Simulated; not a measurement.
K⁺: atomic calculation

- system: the potassium ion K⁺ in the configuration [Ar].
- method: scalar-relativistic Kohn-Sham, MS2 meta-GGA, spin-unpolarised, spherical densities, finite nucleus (the in-house radial solver)

### Input file
```
Z 19
configuration [Ar]
relativity scalar-relativistic
functional ms2,regtpss
spin unpolarised
nucleus finite rms 3.4349 fm
c 137.035999084
```

Energies in input and log are in hartree, lengths in bohr (the nuclear radius in fm).

### Output
```
1s      1   2.0000        -130.06350868
2s      1   2.0000         -13.40949082
2p      1   6.0000         -10.58756185
3s      1   2.0000          -1.58129078
3p      1   6.0000          -0.93132054
Etot -602.1353291632771
Ekin 605.746807013975
Encl -1428.6849969588302
Eh 254.27503360025884
Exc -33.4721728186806
err 9.207051314786372e-07
it 10
```

### Orbitals

| orbital | occupation | energy (eV) | ⟨r⟩ (bohr) | outer maximum (bohr) |
| --- | --- | --- | --- | --- |
| 1s | 2 | −3539.2 | 0.08096 | 0.0530 |
| 2s | 2 | −364.891 | 0.3854 | 0.317 |
| 2p | 6 | −288.102 | 0.3502 | 0.264 |
| 3s | 2 | −43.029 | 1.269 | 1.08 |
| 3p | 6 | −25.343 | 1.423 | 1.16 |

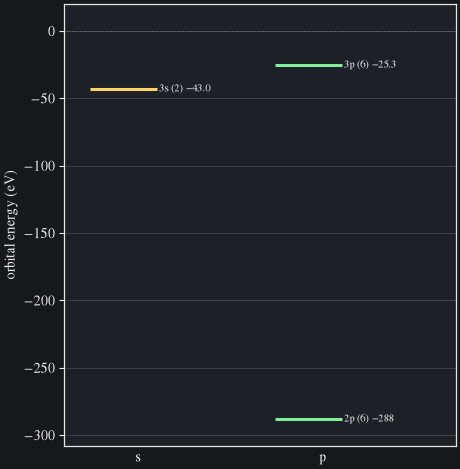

Fig. 1: The outer levels are drawn (occupations in brackets). The highest occupied level is 3p at −25.3 eV. From the top down the occupied levels run 3p (−25.3 eV), 3s (−43.0 eV), 2p (−288.1 eV). The measured ionisation energy (NIST) is 31.6 eV; minus the highest level, 25.3 eV, lies 20 % below it, as is usual for a semilocal functional, whose potential decays too fast.

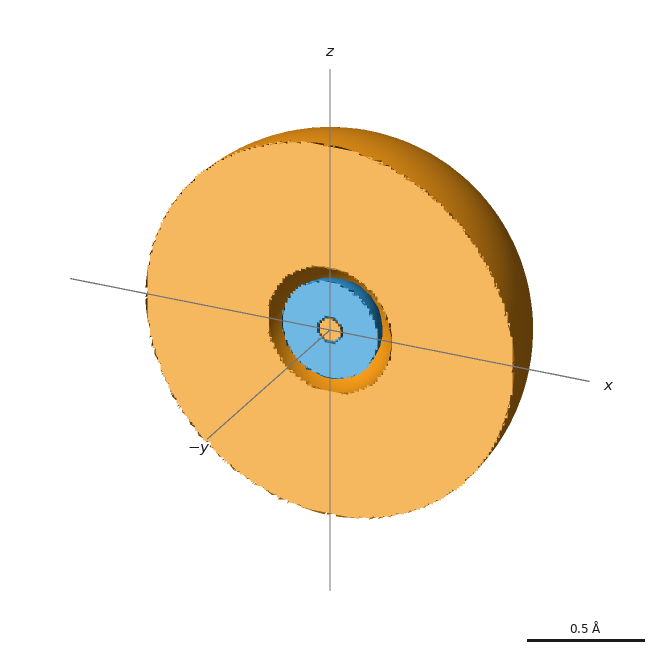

Fig. 2: The 3s orbital. The surface of constant |ψ| that holds about 80 % of the electron is drawn, orange where ψ is positive and blue where it is negative, with the half in front of the xz plane cut away and the cut face painted. The radial function comes from the spherical calculation and is multiplied by a real spherical harmonic; the overall sign is chosen so that the largest lobe of P(r) is positive; at the scalar-relativistic level it is the large component. It has no angular node and 2 radial nodes, at r = 0.107 and 0.480 bohr. The outermost maximum of P² lies at 1.08 bohr, ⟨r⟩ = 1.27 bohr, 90 % of the charge lies within 1.91 bohr, and the eigenvalue is −43.0 eV, with 2 electrons in the shell.

### Results in brief

| quantity | value |
| --- | --- |
| outcome | converged |
| total energy | −602.135329 hartree |
| kinetic energy | 605.746807 hartree |
| electron–nucleus energy | −1428.6850 hartree |
| Hartree energy | 254.275034 hartree |
| exchange–correlation energy | −33.472173 hartree |
| radius at density 0.001 e/bohr³ | 3.29 bohr |
| SCF iterations | 10 |
| hardware | 1 CPU thread, shared host |

The run behind this took 0.05 s (wall time) on one thread (processor not recorded).
